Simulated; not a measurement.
**Single-point calculation, with input and output: NiSi$_{4}$ (part 1 of 3)**

- system: NiSi$_{4}$ (slab, 5 atoms in the cell)
- method: DFT LDA, scalar-relativistic, plane waves, PAW, PAW set soft_1, spin-polarised

The structure derives from an entry of the Crystallography Open Database. Figures and captions count atoms from 1; the log counts them from 0 in places.

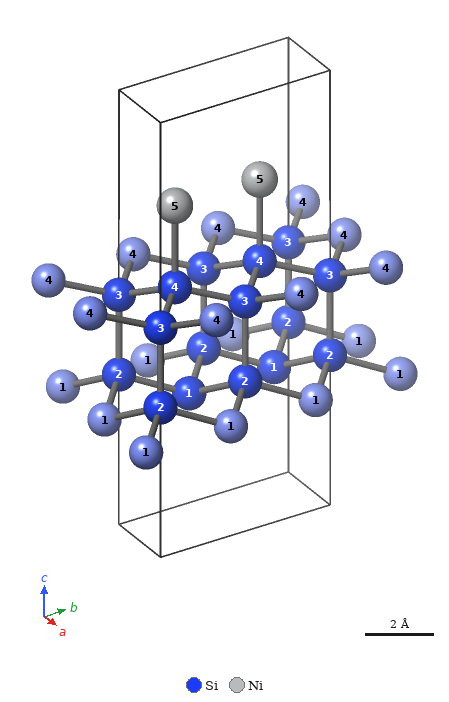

**Figure 1.** The structure (ball-and-stick view of the 1 × 2 repeat of the cell, with the vacuum cut short, seen slightly off an axis; neighbours outside the cell are drawn fainter; atoms are numbered from 1 in the order of the input). Near neighbours in the crystal (not all of them lie inside the picture): Si has 3 Si at 2.34 Å; Si has 4 Si at 2.30 to 2.46 Å; Si has 1 Ni at 2.51 Å and 3 Si at 2.30 Å; Ni has 1 Si at 2.51 Å.

## Input
```yaml
crystal:
  lattice:
    - [3.8195065263, 0.0, 0.0]
    - [-1.9097532631, 3.3077896817, 0.0]
    - [0.0, 0.0, 20.8772910048]
  atoms:
    - { symbol: Si, position: [0.3333333333, 0.6666666667, 0.1915957391] }
    - { symbol: Si, position: [0.0, 0.0, 0.2289403115] }
    - { symbol: Si, position: [0.0, 0.0, 0.3465922981] }
    - { symbol: Si, position: [0.6666666667, 0.3333333333, 0.377313848] }
    - { symbol: Ni, position: [0.6666666667, 0.3333333333, 0.4975401743], spin: 2.0 }
basis:
  ecutwfc: 420
kpoints:
  mp_grid: { grid: [9, 9, 1] }
hamiltonian:
  xc: lda
  pseudopotentials: { kind: paw, paw: { folder: soft_1 } }
scf:
  occupations: { method: gaussian, width: 0.05 }
output:
  forces: true
  eigenvalues: true
  populations: true
magnetization:
  spin_polarized: true
efield:
  axis: 3
  dipole_correction: true
  ramp_width: 0.04
```

Hardware: 1 thread of Intel Xeon (Sapphire Rapids), 32 GiB of memory available, shared host.

Run as:
```bash
dft run input.yaml --threads 1 --pin off --max-ram 3072MiB --backend cpu --events-out ev --progress --plain --runs-dir out
```

## What the program printed
```
Warning: [file] the record states the generating functional pbe (its physics header spells it `PBE`), which answers neither for hamiltonian.xc's functional nor for the lda family's — results may be inconsistent (PPs are generated against a specific XC)
Warning: [file] the record states the generating functional pbe (its physics header spells it `PBE`), which answers neither for hamiltonian.xc's functional nor for the lda family's — results may be inconsistent (PPs are generated against a specific XC)
Engine: dft, x86_64-unknown-linux-gnu
Pseudopotentials: kind: paw
Pseudopotential: Si, paw, valence charge 4, recommended cutoff 420 eV (normal), [file]
Pseudopotential: Ni, paw, valence charge 18, recommended cutoff 420 eV (normal), [file]
Functional definition: SPW92
  exchange = slater_x
  correlation = pw_c
Crystal: 5 atoms, lattice volume = 263.766 Å³
Basis set: ecut = 420 eV, 5169 PW (Γ)
Bands: 23, of which v1, the nominal top of the filled ones, is band 17 counted from 1 (16 counted from 0)
Symmetry: 6 space group operations
k-points: 12 of 81 (time reversal used)
Non-local potential: Si, projectors of the file, l = 0: 2, l = 1: 2, l = 2: 1
Non-local potential: Ni, projectors of the file, l = 0: 3, l = 1: 2, l = 2: 3, l = 3: 1
PAW form: soft (Blöchl's): semilocal exchange-correlation on the pseudo side does not see the compensation charge
PAW frozen core: Si, regenerated for the run's functional, and the local potential with it (the file was generated under x = pbe(κ = 0.804, μ = 0.2195149727645171), c = pbe(β = 0.06672455060314922))
PAW frozen core: Ni, regenerated for the run's functional, and the local potential with it (the file was generated under x = pbe(κ = 0.804, μ = 0.2195149727645171), c = pbe(β = 0.06672455060314922))
PAW one-centre angular grid: Si, 110 points (default); XC on 64 Gauss nodes
PAW one-centre angular grid: Ni, 590 points (default); XC on 64 Gauss nodes
Initial density: superposition of atomic densities (neutral atoms: chi_scale 0, normalization atom)
Starting moments: Σ|m| = 2 μB on 1 of 5 sites
Initial wavefunctions: pseudopotential atomic-orbital guess
Functional: x = slater, c = lda
```

Run time: the LDA single point behind this (5 atoms in its input) needed 34 s of wall time on one thread of Intel Xeon Platinum 8488C (Sapphire Rapids). The machine was shared, so the time is rough. The program was a development build.
